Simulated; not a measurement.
# AlRu (Pm-3m): bands and what follows from them

Aim: the bands of AlRu (Pm-3m) near the Fermi level, with what follows from them: the Fermi surface and transport coefficients.

Method: DFT PBEsol, scalar-relativistic, plane waves, PAW.

6 further runs of the same task are left out: 1 that didn't finish, 5 set aside as unsound or not needed.

**1. The starting structure**

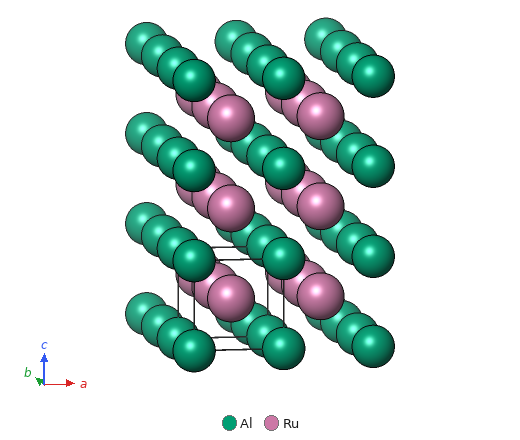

Start, viewed slightly off an axis; aluminium teal, ruthenium pink. 2×3×3 cells are drawn. Atoms on the faces are drawn again on the opposite ones.

Coordinates:

```cif
data_structure
_symmetry_space_group_name_H-M 'Pm-3m'
_symmetry_Int_Tables_number 221
_cell_length_a 2.9916
_cell_length_b 2.9916
_cell_length_c 2.9916
_cell_angle_alpha 90.000
_cell_angle_beta 90.000
_cell_angle_gamma 90.000
_cell_volume 26.77
loop_
_atom_site_label
_atom_site_type_symbol
_atom_site_symmetry_multiplicity
_atom_site_Wyckoff_symbol
_atom_site_fract_x
_atom_site_fract_y
_atom_site_fract_z
_atom_site_occupancy
Al1 Al 1 a 0.00000 0.00000 0.00000 1
Ru1 Ru 1 b 0.50000 0.50000 0.50000 1
```

The cell is the deposited one, not relaxed. At PBEsol, an earlier run found -3.43 GPa for this cell of 13.387 Å³/atom (12×12×12 mesh), metallic. The cell is stretched at this level.

**2. Bands on a fine mesh, Fermi surface**

input.yaml reads:

```yaml
crystal:
  lattice:
    - [2.991598717, 0.0, 0.0]
    - [0.0, 2.991598717, 0.0]
    - [0.0, 0.0, 2.991598717]
  atoms:
    - { symbol: Al, position: [0.0, 0.0, 0.0] }
    - { symbol: Ru, position: [0.5, 0.5, 0.5] }
basis:
  ecutwfc: 420
  ecutrho_ratio: 4
kpoints:
  mp_grid: { grid: [12, 12, 12] }
hamiltonian:
  xc: pbesol
scf:
  occupations: { method: gaussian, width: 0.05 }
output:
  forces: true
  stress: true
  eigenvalues: true
  eigenstates:
    nscf_kmesh: { grid: [20, 20, 20] }
    de_dk: true
    e_range: [-2.5, 2.5]
  write_density: true
  write_potential: true
  elf: true
  volumetric_format: npy
```

Run with:

```
dft run input.yaml --threads 4 --pin off --max-ram 9216MiB --backend cpu --events-out ev --progress --plain --runs-dir out
```

Log, shortened:

```text
Warning: RAYON_NUM_THREADS=4 ignored (pool sized by the plan → 4); use --threads N
[...]
Pseudopotentials: kind: paw
Pseudopotential: Al, paw, valence charge 3, recommended cutoff 420 eV (normal), Al.paw
Pseudopotential: Ru, paw, valence charge 16, recommended cutoff 420 eV (normal), Ru.paw
Functional definition: PBEsol
[...]
Crystal: 2 atoms, lattice volume = 26.774 Å³
Basis set: ecut = 420 eV, 485 PW (Γ), exchange–correlation on 40×40×40 points (8 copies of the dense FFT grid, shifted against one another)
Bands: 14, of which v1, the nominal top of the filled ones, is band 10 counted from 1 (9 counted from 0)
Symmetry: 48 space group operations
Space group: Pm-3m (ITA 221), of the structure as read, at distance tolerance 3.0e-5 Å
k-points: 84 of 1728
[...]
SCF iter   1: F=—  HF=-6342.315400 eV  |F-HF|=—  |Δ(HF+E_count)|=         —  Δρ=9.42e-3  dr2=2.58e-2  ethr=1.77e-3  ⟨swp⟩=5.2  Hψ=6387  notcnv=0
[...]
SCF iter   7: F=-6342.309582 eV  HF=-6342.309582 eV  |F-HF|=0.00e0  |Δ(HF+E_count)|=  5.28e-11  Δρ=1.53e-7  dr2=7.90e-13  ethr=1.00e-12  ⟨swp⟩=6.2  Hψ=5045  notcnv=0
[...]
NSCF: frozen V_eff on 286 k-points
SCF converged after 7 iterations
Free energy (F): -6342.309582 eV
[...]
E sigma→0 (E₀):  -6342.308549 eV
Entropy (-TS):   -0.002065 eV (-1.033 meV/atom)
Fermi energy:    15.983740 eV
[...]
--- Forces (eV/Å), atoms counted from 1 ---
  atom   1  Al    -0.00000000     0.00000000     0.00000000
  atom   2  Ru     0.00000000    -0.00000000    -0.00000000
[...]
--- Stress (GPa, compression-positive) ---
       -3.425885      -0.000000       0.000000
       -0.000000      -3.425885       0.000000
        0.000000      -0.000000      -3.425885
  P = ⅓ Tr σ = -3.4259 GPa (-34.259 kbar)
--- Band table (eV; the first three rows and the last of 84) ---
  k-point 0: bands = ["-55.7344", "-25.7050", "-25.7050", "-25.7050", "6.3184", "12.4005", "12.4005", "16.1782", "16.1782", "16.1782", "22.0546", "22.0546", "22.0546", "26.9449"]
[...]
--- Fermi surface from the table of eigenstates, both spin states counted (twice the sheets' area in a run without spin) ---
  How far the three rows differ hints at the mesh's error and does not bound it.
  reading                E - E_F (eV)   area (Å⁻²)  resistivity times mean free path along x, y, z (Ω·m²), under one mean free path over the surface
  by tetrahedra               -0.0044       54.422  5.6175e-16  5.6175e-16  5.6175e-16
  by the states' slopes  not read: the table lacks a row of a band that the level cuts (widen output.eigenstates.e_range, raise output.eigenstates.top_band)
  on every second point       -0.0332       54.609  5.5982e-16  5.5982e-16  5.5982e-16
```

It took 1.9 s on 4 threads of Arm Neoverse V1, shared host; peak memory 0.35 GiB.

Read off: volume 13.387 Å³/atom, pressure -3.43 GPa, metallic.

Bands that cross the Fermi level on the 20×20×20 mesh (edges cut at 2.5 eV from it):

```
spin  band  lowest (eV)  highest (eV)
both     8        -2.44          1.63
both     9        -1.59          1.63
both    10        -1.29          2.43
```

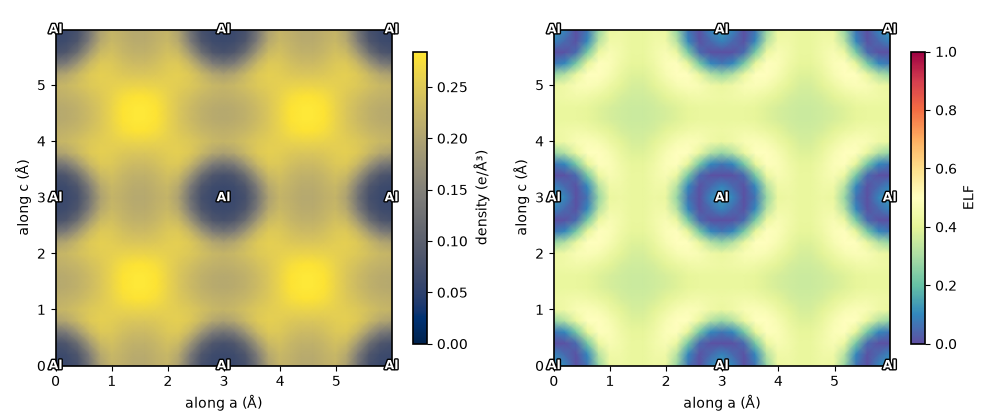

Density (left) and ELF (right) in a lattice plane of the grid's cell (edges 2.99 and 2.99 Å, at 0.000 of the third edge), which holds Al. Only atoms in the plane are labelled. Both are smooth fields of the valence electrons: close to the nuclei they are not physical.

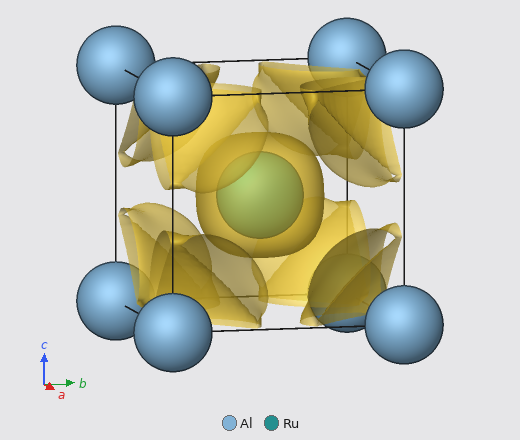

Surface of ELF = 0.44, drawn in one cell.

Outside the cores ELF peaks at 0.50 on the Al–Ru line, 1.0 Å from Al; 0.50 beside Al, off the lines to its neighbours, 1.1 Å from Al.

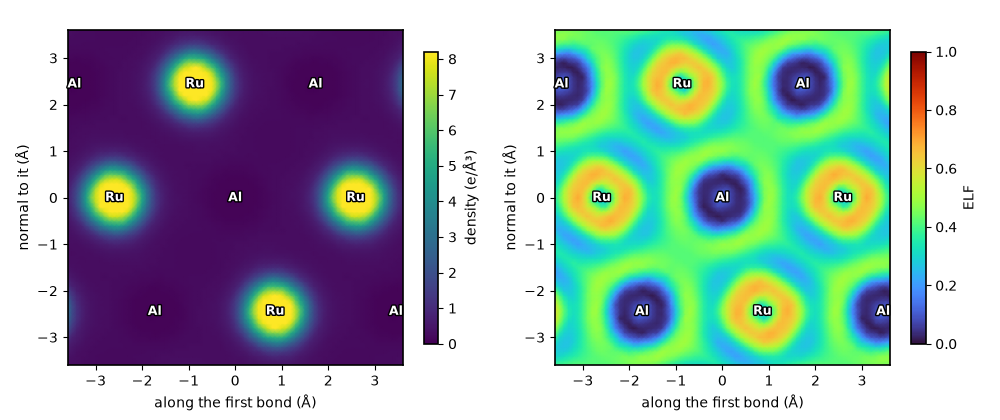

Density and ELF in the plane through atom 1 (Al) and two of its nearest Ru neighbours; the density scale stops at 8.21 e/Å³.

**3. States of the whole zone by energy, transport at constant relaxation time**

Changes to input.yaml since step 2:

```diff
@@ -21,9 +21,2 @@
   eigenvalues: true
-  eigenstates:
-    nscf_kmesh: { grid: [20, 20, 20] }
-    de_dk: true
-    e_range: [-2.5, 2.5]
-  write_density: true
-  write_potential: true
-  elf: true
-  volumetric_format: npy
+  states_by_energy: { minimum_broadening: 0.025 }
```

Run with:

```
dft run input.yaml --threads 4 --pin off --max-ram 9216MiB --backend cpu --events-out ev --progress --plain --runs-dir out
```

Log:

```text
Warning: RAYON_NUM_THREADS=4 ignored (pool sized by the plan → 4); use --threads N
Engine: dft, aarch64-unknown-linux-gnu
[... 4 set-up lines as earlier in the session ...]
  exchange = pbesol_x
  correlation = pbesol_c
Crystal: 2 atoms, lattice volume = 26.774 Å³
Basis set: ecut = 420 eV, 485 PW (Γ), exchange–correlation on 40×40×40 points (8 copies of the dense FFT grid, shifted against one another)
Bands: 14, of which v1, the nominal top of the filled ones, is band 10 counted from 1 (9 counted from 0)
[... 2 set-up lines as earlier in the session ...]
k-points: 84 of 1728
Non-local potential: Al, projectors of the file, l = 0: 2, l = 1: 2, l = 2: 1
Non-local potential: Ru, projectors of the file, l = 0: 3, l = 1: 2, l = 2: 2, l = 3: 1
PAW form: soft (Blöchl's): semilocal exchange-correlation on the pseudo side does not see the compensation charge
PAW frozen core: Al, regenerated for the run's functional, and the local potential with it (the file was generated under x = pbe(κ = 0.804, μ = 0.2195149727645171), c = pbe(β = 0.06672455060314922))
PAW frozen core: Ru, regenerated for the run's functional, and the local potential with it (the file was generated under x = pbe(κ = 0.804, μ = 0.2195149727645171), c = pbe(β = 0.06672455060314922))
PAW one-centre angular grid: Al, 110 points (default); XC on 64 Gauss nodes
PAW one-centre angular grid: Ru, 590 points (default); XC on 64 Gauss nodes
Initial density: superposition of atomic densities (neutral atoms: chi_scale 0, normalization atom), corrected by the library's trained network
Initial wavefunctions: pseudopotential atomic-orbital guess
Functional: x = pbesol(κ = 0.804, μ = 0.12345679012345678), c = pbesol(β = 0.046)
SCF iter   1: F=—  HF=-6342.315400 eV  |F-HF|=—  |Δ(HF+E_count)|=         —  Δρ=9.42e-3  dr2=2.58e-2  ethr=1.77e-3  ⟨swp⟩=5.2  Hψ=6387  notcnv=0
preconditioner: auto → none  [metal: Δε(μ)=0.023 eV  Ē_g=8.869 eV  σ=0.050 eV  W_gap=0.25  n_scr=6 (ndim 8)  ℏωp=23.8 eV  f_vac=0.000  D(μ)=1.67/eV (n_scr^D=18)  sad-step TF]
SCF iter   2: F=—  HF=-6342.311677 eV  |F-HF|=—  |Δ(HF+E_count)|=   3.72e-3  Δρ=5.29e-3  dr2=9.16e-3  ethr=1.36e-4  ⟨swp⟩=1.5  Hψ=1963  notcnv=0  defer=5
SCF iter   3: F=—  HF=-6342.309684 eV  |F-HF|=—  |Δ(HF+E_count)|=   1.99e-3  Δρ=5.78e-4  dr2=8.54e-5  ethr=4.82e-5  ⟨swp⟩=2.3  Hψ=1683  notcnv=0  defer=8
SCF iter   4: F=—  HF=-6342.309582 eV  |F-HF|=—  |Δ(HF+E_count)|=   1.02e-4  Δρ=1.32e-4  dr2=3.76e-6  ethr=4.50e-7  ⟨swp⟩=2.0  Hψ=1726  notcnv=0  defer=8
iter 5 did not close the SCF: its close was put off for the readings that it lacked (scf_convergence_deferred on its scf_iter line)
SCF iter   5: F=-6342.309582 eV  HF=-6342.309582 eV  |F-HF|=1.49e-8  |Δ(HF+E_count)|=   4.37e-7  Δρ=1.20e-5  dr2=2.60e-8  ethr=1.98e-8  ⟨swp⟩=2.5  Hψ=1783  notcnv=0  defer=8
SCF iter   6: F=-6342.309582 eV  HF=-6342.309582 eV  |F-HF|=1.55e-10  |Δ(HF+E_count)|=   3.74e-9  Δρ=1.26e-6  dr2=2.15e-10  ethr=1.37e-10  ⟨swp⟩=3.0  Hψ=4040  notcnv=0
SCF 1 converged in 6 iterations: F = -6342.309582 eV  dr2 = 2.15e-10
NSCF: frozen V_eff on 8 k-points
SCF converged after 6 iterations
Free energy (F): -6342.309582 eV
Harris-Foulkes:  -6342.309582 eV  (|F-HF|=1.55e-10)
Internal energy: -6342.307516 eV  (E = F + TS)
E sigma→0 (E₀):  -6342.308549 eV
Entropy (-TS):   -0.002065 eV (-1.033 meV/atom)
Fermi energy:    15.983735 eV
--- Per-component energies (eV) ---
  E_band       = -121.827798
  E_kinetic    = 542.963881
  E_local      = -1798.941050  (includes V_loc(G=0)·N_el)
  E_nonlocal   = 356.501881
  E_hartree    = 637.724440
  E_xc         = -230.675921
  E_vxc        = -270.178780  (∫ρ·V_xc dr)
  E_paw        = -3855.328362  (= ΣΔE_a)
  E_vpaw       = -227.621817  (= ΣTr[D̂ρ^β])
  E_aug_tail   = -0.000189  (compensation charges beyond the density's cutoff)
  E_ewald      = -1994.824631
  E_core_change = 0.272435  (= ΣΔE_core)
  E_smearing   = -0.002065  (= −TS)
  E_closure    = -0.000000  (closes the sum)
  Σ components = -6342.309582   (vs F -6342.309582, Δ=0.00e0)
--- Forces (eV/Å), atoms counted from 1 ---
  atom   1  Al    -0.00000000    -0.00000000    -0.00000000
  atom   2  Ru    -0.00000000    -0.00000000    -0.00000000
  max |Σ_I F_I| component: 1.07e-29 eV/Å
--- Stress (GPa, compression-positive) ---
       -3.425925       0.000000       0.000000
        0.000000      -3.425925       0.000000
        0.000000       0.000000      -3.425925
  P = ⅓ Tr σ = -3.4259 GPa (-34.259 kbar)
--- Band table (eV; the first three rows and the last of 84) ---
  k-point 0: bands = ["-55.7344", "-25.7050", "-25.7050", "-25.7050", "6.3184", "12.4005", "12.4005", "16.1782", "16.1782", "16.1782", "22.0546", "22.0546", "22.0546", "26.9449"]
  k-point 1: bands = ["-55.7333", "-25.7193", "-25.7038", "-25.7038", "6.4516", "12.4468", "12.4473", "16.0120", "16.0120", "16.1947", "21.4218", "22.3212", "22.3212", "26.6453"]
  k-point 2: bands = ["-55.7304", "-25.7583", "-25.7006", "-25.7006", "6.8427", "12.5333", "12.5791", "15.6098", "15.6098", "16.2401", "20.1892", "23.0254", "23.0254", "25.8987"]
  k-point 83: bands = ["-55.6879", "-25.8664", "-25.8664", "-25.8664", "11.3604", "11.3604", "11.3604", "17.6131", "17.6131", "18.5852", "20.0889", "20.0889", "20.0889", "24.5564"]
```

Run time: 16 s. Hardware: 4 threads of Arm Neoverse V1, shared host; peak memory 0.65 GiB.

Read off: volume 13.387 Å³/atom, pressure -3.43 GPa, a metal on this mesh.

A script then sums the file of states by energy over Fermi windows, for rigid-band transport at a constant relaxation time τ. Negative carriers are holes, and the chemical potential counts from the run's Fermi level:

```
T (K)  electrons added (10¹⁹ cm⁻³)  chemical potential (eV)  σ/τ xx (10²⁰/Ω m s)  Seebeck xx (μV/K)  Lorenz xx (10⁻⁸ V²/K²)
  300                            0                    0.009                 12.4                  6                    2.43
  300                            1                    0.009                 12.4                  6                    2.43
  300                           -1                    0.009                 12.4                  6                    2.43
  300                           10                    0.011                 12.3                  6                    2.43
  300                          -10                    0.008                 12.4                  6                    2.44
  300                          100                    0.026                 12.2                  6                    2.43
  300                         -100                   -0.007                 12.5                  6                    2.44
  600                            0                    0.011                 12.3                 12                    2.42
  600                            1                    0.011                 12.3                 12                    2.42
  600                           -1                    0.011                 12.3                 12                    2.42
  600                           10                    0.013                 12.3                 12                    2.42
  600                          -10                    0.010                 12.3                 12                    2.42
  600                          100                    0.028                 12.1                 12                    2.42
  600                         -100                   -0.005                 12.5                 12                    2.42
  900                            0                    0.016                 12.2                 17                    2.39
  900                            1                    0.016                 12.2                 17                    2.39
  900                           -1                    0.015                 12.2                 17                    2.39
  900                           10                    0.017                 12.2                 17                    2.39
  900                          -10                    0.014                 12.3                 17                    2.39
  900                          100                    0.032                 12.1                 18                    2.40
  900                         -100                   -0.001                 12.4                 17                    2.39
```

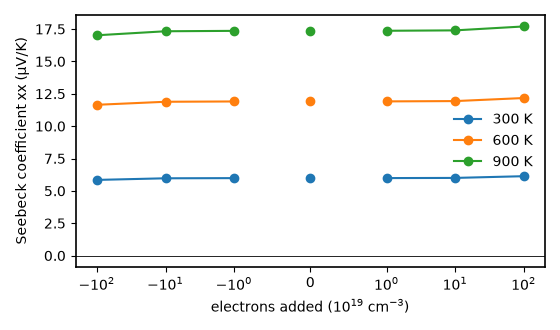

Seebeck coefficient against doping.

**4. What came out**

| quantity | value |
| --- | --- |
| Fermi-surface area, spins summed | 54.42 Å⁻² |
| resistivity × mean free path, xx and zz | 0.56, 0.56 × 10⁻¹⁵ Ω m² |
| largest S²σ/τ along x | at 900 K with 100 × 10¹⁹ cm⁻³ electrons, S = 18 μV/K |

**Reading.** On the fine mesh the Fermi surface has sheets from 3 bands. Among the cases computed, S²σ/τ along x is largest at 900 K for electron doping of 100 × 10¹⁹ cm⁻³. That is the edge of the range tried, not a located peak.
